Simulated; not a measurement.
# BNH (doublet): correlated methods under varied settings at angle B1–N2–H3 = 108.4°

Aim: run BNH (doublet) at one geometry under a spread of methods and options, and see what each costs and gives.

Computed with an electronic-structure code, Gaussian basis. Level: the settings change from run to run.

15 further runs of the same task are left out: 2 for a known fault of the program, 1 for a mislabelled method, 8 that didn't finish, 4 set aside as unsound or not needed.

**1. The geometry**

The geometry derives from a PBE0/def2-TZVP stationary point (not a proven minimum). One angle is set to the value named; bond lengths are kept.

3 atoms, charge 0, spin multiplicity 2.

Atoms are counted from 1 here; the program's logs count them from 0.

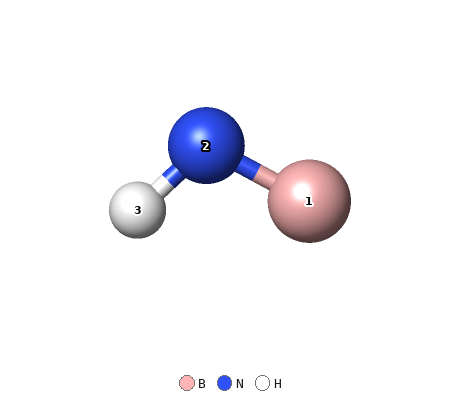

The structure; boron pink, nitrogen blue, hydrogen white; atoms are numbered from 1 in the order of the file.

**2. CCSD/def2-mTZVP**

File in.yaml:

```yaml
crystal:
  periodic: [false, false, false]
  atoms:
    - {symbol: B, position_ang: [0.396850, 0.000000, 0.613089]}
    - {symbol: N, position_ang: [-0.324723, 0.000000, -0.387397]}
    - {symbol: H, position_ang: [0.255928, 0.000000, -1.192490]}
basis:
  gaussian: {orbitals: def2-mTZVP}
magnetization: {spin_polarized: false, initial_magnetization: 1}
hamiltonian: {xc: {name: r2SCAN}}
correlation: {method: ccsd, electrons: outside_noble_gas}
scf: {lower_state_search: full}
```

Launch:

```
dft run in.yaml --threads 1 --pin off --events-out ev --progress --plain --max-ram 2393MiB
```

The log of the run:

```text
Functional definition: r2SCAN
  name "r2SCAN"
  cite "Furness, Kaplan, Ning, Perdew & Sun, J. Phys. Chem. Lett. 11, 8208 (2020) doi:10.1021/acs.jpclett.0c02405"
  cite "Furness, Kaplan, Ning, Perdew & Sun, J. Phys. Chem. Lett. 11, 9248 (2020) doi:10.1021/acs.jpclett.0c03077"
  parent r2scan
  parameter k0 = 0.174
  parameter k1 = 0.065
  parameter a1 = 4.9479
  exchange = r2scan_x(k0 = k0, k1 = k1, a1 = a1)
  correlation = r2scan_c
367 factors; integrals over basis functions are off by at most 9.5e-4 eV
mean field evaluation 1: about -2168.9119 eV, gradient 7.1e1 eV
mean field evaluation 2: about -2168.9104 eV, gradient 7.1e1 eV
mean field evaluation 4: about -2175.4005 eV, gradient 3.2e1 eV
mean field evaluation 8: about -2178.8356 eV, gradient 3.8e-1 eV
mean field evaluation 16: about -2178.8361 eV, gradient 6.6e-5 eV
mean field evaluation 32: about -2158.9653 eV, gradient 3.2e1 eV
mean field evaluation 64: about -2135.2011 eV, gradient 9.7e1 eV
mean field evaluation 96: about -2178.8361 eV, gradient 2.2e-5 eV
mean field evaluation 128: about -2178.8361 eV, gradient 1.0e-2 eV
mean field evaluation 160: about -2178.8039 eV, gradient 3.3e0 eV
mean field -2178.83607021 eV, -80.0707487120 hartree, gradient 8.2e-6 eV, S^2 0.750000; 8 other end points of the search recorded, 0 dependent functions left out
mean field evaluation 192: about -2165.5141 eV, gradient 5.0e-3 eV
2 core orbitals not correlated: weight in the atoms' cores, before any rotation towards them, 1.000 or more for the frozen orbitals, at most 0.000 for the correlated occupied ones
reference -2166.96528035 eV, -79.6345052311 hartree; 5, 4 occupied and 34, 35 virtual orbitals, 367 factors
second order -6.62214442 eV of doubles, -0.22988325 eV of singles
cycle   1  -6.44639106 eV  change    4.0e-1 eV  update   9.5e-2
cycle   2  -6.69655404 eV  change   -2.5e-1 eV  update   3.5e-2
cycle   3  -6.77290209 eV  change   -7.6e-2 eV  update   1.6e-2
cycle   4  -6.77463706 eV  change   -1.7e-3 eV  update   5.7e-3
cycle   5  -6.77489671 eV  change   -2.6e-4 eV  update   2.5e-3
cycle   6  -6.77471101 eV  change    1.9e-4 eV  update   9.3e-4
cycle   7  -6.77477697 eV  change   -6.6e-5 eV  update   4.1e-4
cycle   8  -6.77501420 eV  change   -2.4e-4 eV  update   1.9e-4
cycle   9  -6.77499117 eV  change    2.3e-5 eV  update   8.3e-5
cycle  10  -6.77499611 eV  change   -4.9e-6 eV  update   3.8e-5
cycle  11  -6.77501784 eV  change   -2.2e-5 eV  update   1.6e-5
cycle  12  -6.77501286 eV  change    5.0e-6 eV  update   8.3e-6
Total energy: -2173.74029321 eV, -79.8834823614 hartree
```

Run time: 7.5 s. Hardware: 1 thread of Arm Neoverse V1, shared host.

From the report: correlation -6.7750 eV; T1 0.018; largest double amplitude 0.05. The orbitals are Kohn-Sham ones, so correlation energy and T1 don't compare with those on Hartree-Fock orbitals.

**3. NEVPT2(3,7)/6-31G**

File in.yaml:

```yaml
crystal:
  periodic: [false, false, false]
  atoms:
    - {symbol: B, position_ang: [0.396850, 0.000000, 0.613089]}
    - {symbol: N, position_ang: [-0.324723, 0.000000, -0.387397]}
    - {symbol: H, position_ang: [0.255928, 0.000000, -1.192490]}
basis:
  gaussian: {orbitals: 6-31G}
magnetization: {spin_polarized: false, initial_magnetization: 1}
correlation: {method: sc_nevpt2, electrons: valence, active_space: {window: {electrons: 3, orbitals: 7}}}
```

The command is unchanged.

The log of the run:

```text
Functional definition: HF
  name "HF"
  cite "Fock, Z. Phys. 61, 126 (1930) doi:10.1007/BF01340294"
  parent pbe
  exchange = exact_x
  correlation = 0
290 factors; integrals over basis functions are off by at most 2.3e-4 eV
mean field evaluation 1: about -2162.0715 eV, gradient 3.3e1 eV
mean field evaluation 2: about -2162.0741 eV, gradient 3.3e1 eV
mean field evaluation 4: about -2165.2002 eV, gradient 4.8e0 eV
mean field evaluation 8: about -2165.4441 eV, gradient 2.1e-1 eV
mean field evaluation 16: about -2164.3827 eV, gradient 1.4e1 eV
mean field evaluation 32: about -2165.1020 eV, gradient 7.4e0 eV
mean field -2165.44486543 eV, -79.5786310132 hartree, gradient 3.8e-6 eV, S^2 0.750000; 6 other end points of the search recorded, 0 dependent functions left out
reference -2165.44486543 eV, -79.5786310132 hartree; 7, 6 occupied and 13, 14 virtual orbitals, 290 factors
state -2166.37190043 eV, -79.6126989212 hartree
state -2166.37190043 eV, -79.6126989212 hartree; corrected -2169.85579362 eV, -79.7407296346 hartree
Total energy: -2169.85579362 eV, -79.7407296346 hartree
```

Run time: 1.5 s. Hardware: 1 thread of Arm Neoverse V1, shared host.

From the report: 75 determinants; active occupations 1.93, 1.00, 0.07, 0.00, 0.00, 0.00, 0.00.

**4. BCCD(T)/def2-SVP**

File in.yaml:

```yaml
crystal:
  periodic: [false, false, false]
  atoms:
    - {symbol: B, position_ang: [0.396850, 0.000000, 0.613089]}
    - {symbol: N, position_ang: [-0.324723, 0.000000, -0.387397]}
    - {symbol: H, position_ang: [0.255928, 0.000000, -1.192490]}
basis:
  gaussian: {orbitals: def2-SVP}
magnetization: {spin_polarized: true, initial_magnetization: 1}
hamiltonian: {xc: {name: PBE}, pseudopotentials: {relativity: none}}
correlation: {method: bccd_t, electrons: outside_noble_gas}
scf: {lower_state_search: off}
```

Launched as before.

The log of the run:

```text
Functional definition: PBE
  name "PBE"
  cite "Perdew, Burke & Ernzerhof, Phys. Rev. Lett. 77, 3865 (1996) doi:10.1103/PhysRevLett.77.3865"
  parent pbe
  parameter kappa = 0.804
  parameter beta = 0.06672455060314922
  exchange = pbe_x(kappa = kappa, mu = beta*pi^2/3)
  correlation = pbe_c(beta = beta)
these checks for a lower state are left out or cut short: stability, starts, cluster_reference, orbital_swaps, neighbouring_geometries, increment
341 factors; integrals over basis functions are off by at most 7.7e-4 eV
mean field evaluation 1: about -2165.5074 eV, gradient 4.7e1 eV
mean field evaluation 2: about -2165.5042 eV, gradient 4.7e1 eV
mean field evaluation 4: about -2172.1449 eV, gradient 2.1e1 eV
mean field evaluation 8: about -2174.9406 eV, gradient 1.2e-1 eV
mean field evaluation 16: about -2174.9407 eV, gradient 2.8e-6 eV
mean field -2174.94068960 eV, -79.9275961151 hartree, gradient 3.4e-6 eV, S^2 0.758312; 0 other end points of the search recorded, 0 dependent functions left out
2 core orbitals not correlated: weight in the atoms' cores, before any rotation towards them, 1.000 or more for the frozen orbitals, at most 0.000 for the correlated occupied ones
reference -2164.62090949 eV, -79.5483511911 hartree; 5, 4 occupied and 26, 27 virtual orbitals, 341 factors
second order -6.52009050 eV of doubles, -0.29521000 eV of singles
cycle   1  -6.41906879 eV  change    3.8e-1 eV  update   1.0e-1
cycle   2  -6.63239408 eV  change   -2.1e-1 eV  update   4.5e-2
cycle   3  -6.70117249 eV  change   -6.9e-2 eV  update   1.5e-2
cycle   4  -6.71779212 eV  change   -1.7e-2 eV  update   7.0e-3
cycle   5  -6.71876831 eV  change   -9.8e-4 eV  update   3.3e-3
cycle   6  -6.71884037 eV  change   -7.2e-5 eV  update   1.5e-3
cycle   7  -6.71926138 eV  change   -4.2e-4 eV  update   7.4e-4
cycle   8  -6.71945723 eV  change   -2.0e-4 eV  update   3.2e-4
cycle   9  -6.71952196 eV  change   -6.5e-5 eV  update   1.8e-4
cycle  10  -6.71947497 eV  change    4.7e-5 eV  update   8.5e-5
cycle  11  -6.71951900 eV  change   -4.4e-5 eV  update   4.3e-5
cycle  12  -6.71951503 eV  change    4.0e-6 eV  update   2.1e-5
cycle  13  -6.71951784 eV  change   -2.8e-6 eV  update   1.3e-5
cycle  14  -6.71951926 eV  change   -1.4e-6 eV  update   5.4e-6
perturbative correction -0.29128651 eV, -0.0107045817 hartree
Total energy: -2171.63171526 eV, -79.8059935511 hartree
Checks for a lower state left out: stability, starts, cluster_reference, orbital_swaps, neighbouring_geometries, increment
```

Wall time 1.1 s (1 thread of Arm Neoverse V1, shared host).

From the report: ⟨S²⟩ of the determinant 0.758 (pure doublet: 0.75); correlation -7.0108 eV; largest double amplitude 0.08.

**5. BCCD(T) on UHF/6-31G**

File in.yaml:

```yaml
crystal:
  periodic: [false, false, false]
  atoms:
    - {symbol: B, position_ang: [0.396850, 0.000000, 0.613089]}
    - {symbol: N, position_ang: [-0.324723, 0.000000, -0.387397]}
    - {symbol: H, position_ang: [0.255928, 0.000000, -1.192490]}
basis:
  gaussian: {orbitals: 6-31G}
magnetization: {spin_polarized: true, initial_magnetization: 1}
hamiltonian: {pseudopotentials: {relativity: scalar}}
correlation: {method: bccd_t, electrons: outside_noble_gas, diis_vectors: 1}
scf: {omitted_lower_state_checks: [cluster_reference]}
output: {forces: true}
```

Launched as before.

The log of the run:

```text
Functional definition: HF
  name "HF"
  cite "Fock, Z. Phys. 61, 126 (1930) doi:10.1007/BF01340294"
  parent pbe
  exchange = exact_x
  correlation = 0
these checks for a lower state are left out or cut short: cluster_reference
290 factors; integrals over basis functions are off by at most 2.3e-4 eV
mean field evaluation 1: about -2162.9687 eV, gradient 2.5e1 eV
mean field evaluation 2: about -2162.9715 eV, gradient 2.5e1 eV
mean field evaluation 4: about -2166.1912 eV, gradient 2.8e0 eV
mean field evaluation 8: about -2166.4944 eV, gradient 4.1e-1 eV
mean field evaluation 16: about -2166.5088 eV, gradient 2.2e-6 eV
mean field evaluation 32: about -2166.5093 eV, gradient 7.4e-4 eV
mean field -2166.50876628 eV, -79.6177286482 hartree, gradient 2.2e-6 eV, S^2 0.850302; 5 other end points of the search recorded, 0 dependent functions left out
2 core orbitals not correlated: weight in the atoms' cores, before any rotation towards them, 1.000 or more for the frozen orbitals, at most 0.000 for the correlated occupied ones
reference -2166.50876628 eV, -79.6177286482 hartree; 5, 4 occupied and 13, 14 virtual orbitals, 290 factors
second order -4.05474449 eV of doubles, -0.00000000 eV of singles
cycle   1  -4.06986561 eV  change   -1.5e-2 eV  update   9.1e-2
cycle   2  -4.27350260 eV  change   -2.0e-1 eV  update   4.0e-2
cycle   3  -4.30098054 eV  change   -2.7e-2 eV  update   3.1e-2
cycle   4  -4.35759210 eV  change   -5.7e-2 eV  update   2.2e-2
cycle   5  -4.37154902 eV  change   -1.4e-2 eV  update   1.6e-2
cycle   6  -4.38359770 eV  change   -1.2e-2 eV  update   9.5e-3
cycle   7  -4.38142056 eV  change    2.2e-3 eV  update   7.3e-3
cycle   8  -4.38614339 eV  change   -4.7e-3 eV  update   5.6e-3
cycle   9  -4.38583917 eV  change    3.0e-4 eV  update   4.3e-3
cycle  10  -4.38945867 eV  change   -3.6e-3 eV  update   2.6e-3
cycle  11  -4.38823136 eV  change    1.2e-3 eV  update   1.9e-3
cycle  12  -4.38912006 eV  change   -8.9e-4 eV  update   1.5e-3
cycle  13  -4.38885102 eV  change    2.7e-4 eV  update   1.2e-3
cycle  14  -4.38983335 eV  change   -9.8e-4 eV  update   7.8e-4
cycle  15  -4.38935511 eV  change    4.8e-4 eV  update   5.4e-4
cycle  16  -4.38960524 eV  change   -2.5e-4 eV  update   4.0e-4
cycle  17  -4.38949912 eV  change    1.1e-4 eV  update   3.3e-4
cycle  18  -4.38972632 eV  change   -2.3e-4 eV  update   2.5e-4
cycle  19  -4.38956839 eV  change    1.6e-4 eV  update   1.7e-4
cycle  20  -4.38966273 eV  change   -9.4e-5 eV  update   1.2e-4
cycle  21  -4.38962436 eV  change    3.8e-5 eV  update   9.6e-5
cycle  22  -4.38966858 eV  change   -4.4e-5 eV  update   7.7e-5
cycle  23  -4.38961965 eV  change    4.9e-5 eV  update   5.5e-5
cycle  24  -4.38965569 eV  change   -3.6e-5 eV  update   3.6e-5
cycle  25  -4.38963953 eV  change    1.6e-5 eV  update   2.8e-5
cycle  26  -4.38964791 eV  change   -8.4e-6 eV  update   2.3e-5
cycle  27  -4.38963420 eV  change    1.4e-5 eV  update   1.8e-5
cycle  28  -4.38964587 eV  change   -1.2e-5 eV  update   1.1e-5
cycle  29  -4.38963916 eV  change    6.7e-6 eV  update   8.4e-6
cycle  30  -4.38964144 eV  change   -2.3e-6 eV  update   6.5e-6
cycle  31  -4.38963798 eV  change    3.5e-6 eV  update   5.3e-6
cycle  32  -4.38964124 eV  change   -3.3e-6 eV  update   3.6e-6
cycle  33  -4.38963873 eV  change    2.5e-6 eV  update   2.5e-6
cycle  34  -4.38963965 eV  change   -9.2e-7 eV  update   1.9e-6
cycle  35  -4.38963891 eV  change    7.4e-7 eV  update   1.6e-6
cycle  36  -4.38963941 eV  change   -5.0e-7 eV  update   1.2e-6
perturbative correction -0.21619431 eV, -0.0079449945 hartree
the calculation of the forces begins
Total energy: -2171.11460000 eV, -79.7869899158 hartree
Relativity: scalar
Atom 0 at     0.396850     0.000000     0.613089 Å, force     2.641641     0.000000     6.192002 eV/Å
Atom 1 at    -0.324723     0.000000    -0.387397 Å, force    -2.290327     0.000000    -3.535989 eV/Å
Atom 2 at     0.255928     0.000000    -1.192490 Å, force    -0.351313     0.000000    -2.656013 eV/Å
Dipole moment:     0.362024     0.000000    -0.056020 e Å
Checks for a lower state left out: cluster_reference
```

Wall time 1.1 s (1 thread of Arm Neoverse V1, shared host).

From the report: ⟨S²⟩ of the determinant 0.850 (pure doublet: 0.75); correlation -4.6058 eV; largest double amplitude 0.09.

**6. CCSD(T) on ROHF/6-31G**

File in.yaml:

```yaml
crystal:
  periodic: [false, false, false]
  atoms:
    - {symbol: B, position_ang: [0.396850, 0.000000, 0.613089]}
    - {symbol: N, position_ang: [-0.324723, 0.000000, -0.387397]}
    - {symbol: H, position_ang: [0.255928, 0.000000, -1.192490]}
basis:
  gaussian: {orbitals: 6-31G}
magnetization: {spin_polarized: false, initial_magnetization: 1}
correlation: {method: ccsd_t, electrons: outside_noble_gas}
scf: {lower_state_search: off}
output: {forces: true}
```

Launched as before.

The log of the run:

```text
Functional definition: HF
  name "HF"
  cite "Fock, Z. Phys. 61, 126 (1930) doi:10.1007/BF01340294"
  parent pbe
  exchange = exact_x
  correlation = 0
these checks for a lower state are left out or cut short: starts, cluster_reference, orbital_swaps, neighbouring_geometries, increment
290 factors; integrals over basis functions are off by at most 2.3e-4 eV
mean field evaluation 1: about -2162.0715 eV, gradient 3.3e1 eV
mean field evaluation 2: about -2162.0741 eV, gradient 3.3e1 eV
mean field evaluation 4: about -2165.2002 eV, gradient 4.8e0 eV
mean field evaluation 8: about -2165.4441 eV, gradient 2.1e-1 eV
mean field -2165.44486543 eV, -79.5786310132 hartree, gradient 3.8e-6 eV, S^2 0.750000; 0 other end points of the search recorded, 0 dependent functions left out
2 core orbitals not correlated: weight in the atoms' cores, before any rotation towards them, 1.000 or more for the frozen orbitals, at most 0.000 for the correlated occupied ones
reference -2165.44486543 eV, -79.5786310132 hartree; 5, 4 occupied and 13, 14 virtual orbitals, 290 factors
second order -4.22657051 eV of doubles, -0.02666663 eV of singles
cycle   1  -4.21323380 eV  change    4.2e-2 eV  update   9.9e-2
cycle   2  -4.44921020 eV  change   -2.4e-1 eV  update   3.5e-2
cycle   3  -4.55783074 eV  change   -1.1e-1 eV  update   2.5e-2
cycle   4  -4.56267331 eV  change   -4.8e-3 eV  update   7.9e-3
cycle   5  -4.56674141 eV  change   -4.1e-3 eV  update   4.4e-3
cycle   6  -4.56837906 eV  change   -1.6e-3 eV  update   2.0e-3
cycle   7  -4.56836221 eV  change    1.7e-5 eV  update   1.0e-3
cycle   8  -4.56884862 eV  change   -4.9e-4 eV  update   4.6e-4
cycle   9  -4.56878627 eV  change    6.2e-5 eV  update   2.1e-4
cycle  10  -4.56879254 eV  change   -6.3e-6 eV  update   7.7e-5
cycle  11  -4.56880568 eV  change   -1.3e-5 eV  update   4.1e-5
cycle  12  -4.56878684 eV  change    1.9e-5 eV  update   2.0e-5
cycle  13  -4.56878645 eV  change    3.9e-7 eV  update   8.6e-6
cycle  14  -4.56877723 eV  change    9.2e-6 eV  update   4.1e-6
cycle  15  -4.56877731 eV  change   -7.9e-8 eV  update   1.4e-6
perturbative correction -0.17948381 eV, -0.0065959082 hartree
the calculation of the forces begins
Total energy: -2170.19312654 eV, -79.7531263907 hartree
Atom 0 at     0.396850     0.000000     0.613089 Å, force     2.656893    -0.000000     6.226810 eV/Å
Atom 1 at    -0.324723     0.000000    -0.387397 Å, force    -2.301001     0.000000    -3.560169 eV/Å
Atom 2 at     0.255928     0.000000    -1.192490 Å, force    -0.355892    -0.000000    -2.666641 eV/Å
Dipole moment:     0.361098    -0.000000    -0.056834 e Å
Checks for a lower state left out: starts, cluster_reference, orbital_swaps, neighbouring_geometries, increment
```

Wall time 0.61 s (1 thread of Arm Neoverse V1, shared host).

From the report: correlation -4.7483 eV; T1 0.038; largest double amplitude 0.10.

**7. CCSD(T) on ROHF/STO-3G**

in.yaml: that of step 6 with these lines changed.

```diff
@@ -7,6 +7,5 @@
 basis:
-  gaussian: {orbitals: 6-31G}
+  gaussian: {orbitals: STO-3G, point_charges: [{charge: 1.00, position_ang: [3.771, 0.813, -0.897]}]}
 magnetization: {spin_polarized: false, initial_magnetization: 1}
 correlation: {method: ccsd_t, electrons: outside_noble_gas}
-scf: {lower_state_search: off}
 output: {forces: true}
```

The command is unchanged.

The log of the run:

```text
Functional definition: HF
  name "HF"
  cite "Fock, Z. Phys. 61, 126 (1930) doi:10.1007/BF01340294"
  parent pbe
  exchange = exact_x
  correlation = 0
146 factors; integrals over basis functions are off by at most 1.0e-4 eV
mean field evaluation 1: about -2135.3167 eV, gradient 1.9e1 eV
mean field evaluation 2: about -2135.3431 eV, gradient 1.9e1 eV
mean field evaluation 4: about -2137.0933 eV, gradient 3.8e0 eV
mean field evaluation 8: about -2137.3446 eV, gradient 6.6e-2 eV
mean field evaluation 16: about -2137.0679 eV, gradient 3.8e0 eV
mean field evaluation 32: about -2134.7986 eV, gradient 3.2e-1 eV
mean field evaluation 64: about -2133.8531 eV, gradient 1.2e1 eV
mean field -2137.34318667 eV, -78.5459133668 hartree, gradient 6.7e-7 eV, S^2 0.750000; 3 other end points of the search recorded, 0 dependent functions left out
determinant -2137.34318667 eV, -78.5459133668 hartree, with singles and doubles -2140.74927091 eV, -78.6710846538 hartree
determinant -2134.79074834 eV, -78.4521129885 hartree, with singles and doubles -2137.11160711 eV, -78.5374029749 hartree
2 core orbitals not correlated: weight in the atoms' cores, before any rotation towards them, 1.000 or more for the frozen orbitals, at most 0.000 for the correlated occupied ones
reference -2137.34318667 eV, -78.5459133668 hartree; 5, 4 occupied and 4, 5 virtual orbitals, 146 factors
second order -2.87772300 eV of doubles, -0.02828314 eV of singles
cycle   1  -3.40545232 eV  change    6.3e-4 eV  update   2.0e-3
cycle   2  -3.40707805 eV  change   -1.6e-3 eV  update   1.4e-3
cycle   3  -3.40664591 eV  change    4.3e-4 eV  update   7.3e-4
cycle   4  -3.40743917 eV  change   -7.9e-4 eV  update   2.8e-4
cycle   5  -3.40772561 eV  change   -2.9e-4 eV  update   9.7e-5
cycle   6  -3.40783608 eV  change   -1.1e-4 eV  update   3.7e-5
cycle   7  -3.40783671 eV  change   -6.4e-7 eV  update   1.9e-5
cycle   8  -3.40781562 eV  change    2.1e-5 eV  update   7.2e-6
cycle   9  -3.40781186 eV  change    3.8e-6 eV  update   3.2e-6
cycle  10  -3.40781273 eV  change   -8.7e-7 eV  update   1.6e-6
perturbative correction -0.15610810 eV, -0.0057368669 hartree
the calculation of the forces begins
Total energy: -2140.90710750 eV, -78.6768850418 hartree
Atom 0 at     0.396850     0.000000     0.613089 Å, force     2.296113    -0.031025     5.982541 eV/Å
Atom 1 at    -0.324723     0.000000    -0.387397 Å, force    -2.854369     0.074725    -1.669569 eV/Å
Atom 2 at     0.255928     0.000000    -1.192490 Å, force     0.481849    -0.074961    -4.329429 eV/Å
Dipole moment:     0.205829    -0.008386    -0.026814 e Å
```

It took 0.39 s on 1 thread of Arm Neoverse V1, shared host.

From the report: correlation -3.5639 eV; T1 0.042; largest double amplitude 0.13.

**8. The runs in one table**

Where basis and cores are those of an earlier FCI/6-31G run (-2170.2238 eV), and the state is the same kind, the miss against it is given.

```
                                         level         correlated  functions  energy (eV)  from FCI (meV)    time
          CCSD/def2-mTZVP (on r2SCAN orbitals)  outside noble gas         41   -2173.7403                   7.5 s
                             NEVPT2(3,7)/6-31G            valence         20   -2169.8558                   1.5 s
            BCCD(T)/def2-SVP (on PBE orbitals)  outside noble gas         33   -2171.6317                   1.1 s
         BCCD(T) on UHF/6-31G (relativity set)  outside noble gas         20   -2171.1146                   1.1 s
                         CCSD(T) on ROHF/6-31G  outside noble gas         20   -2170.1931            30.7  0.61 s
CCSD(T) on ROHF/STO-3G (beside a point charge)  outside noble gas         11   -2140.9071                  0.39 s
```

**9. Results**

| quantity | value |
| --- | --- |
| runs | 6 |
| quickest | CCSD(T) on ROHF/STO-3G (beside a point charge), 0.39 s |
| slowest | CCSD/def2-mTZVP (on r2SCAN orbitals), 7.5 s |

In words: Total energies in different bases, with other cores or another treatment of relativity can't be set against each other. CCSD/def2-mTZVP (on r2SCAN orbitals) took 19 times as long as CCSD(T) on ROHF/STO-3G (beside a point charge); the jobs differ in more than the method.
